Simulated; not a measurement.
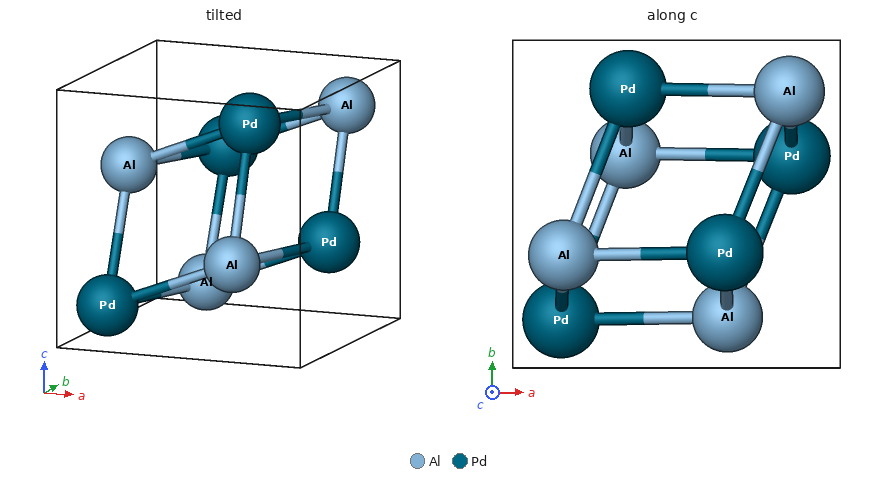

Drawn in the ball-and-stick manner and seen slightly off an axis and along the c axis. Atoms at the boundary of the conventional unit cell (the box) are drawn once for each face, edge or corner they touch. Cell: a = 4.91 Å, b = 4.91 Å, c = 4.91 Å, α = 90.00°, β = 90.00°, γ = 90.00°.

The initial geometry was a structure listed in the Materials Project. Earlier steps of the study may have refined or changed the cell and positions. The program was used for an electronic-structure calculation on it.

> State composition, symmetry and coordination.

The formula is AlPd. It belongs to space group P2_13 (No. 198) and has a primitive cubic lattice. There are 8 atoms in the cell: 4 Al, 4 Pd. Al bonds to seven Pd at about 2.6 to 2.7 Å. Each Pd atom is coordinated by seven Al at about 2.6 to 2.7 Å. Not all metal-metal contacts are counted. The bonds build a three-dimensional framework.

Method used: DFT r2SCAN, scalar-relativistic, plane waves, PAW. It ran with a cutoff energy of 500 eV, an 8×8×8 mesh of k-points, Gaussian smearing of 0.1 eV, no spin polarisation.

> How large a gap does the method give, if there is one?

A metal: bands cross the Fermi level.

> How charged are the atoms, by the Bader scheme?

Al +1.78 e; Pd -1.78 e.

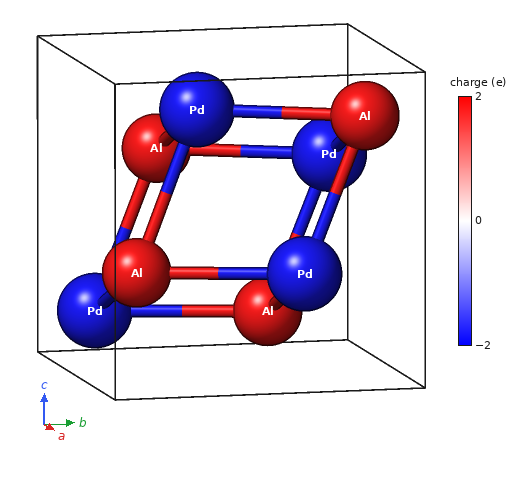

The atoms coloured by those charges. The run's cell of 8 atoms is drawn.

> Is this the optimised geometry for these settings?

No. The largest force is 0.02 eV/Å. The pressure is -3.9 GPa, so the cell would contract.

The r2SCAN single point behind this (8 atoms in its input) took 2.5 min (wall time) on one thread of Intel Xeon 6975P-C (Granite Rapids), with a peak memory of 0.96 GiB. Launch command: `dft run input.yaml --threads 1 --pin off --max-ram 2560MiB --backend cpu --events-out ev --progress --plain --runs-dir out`. The host was shared, so the time is rough. The program was a development build.
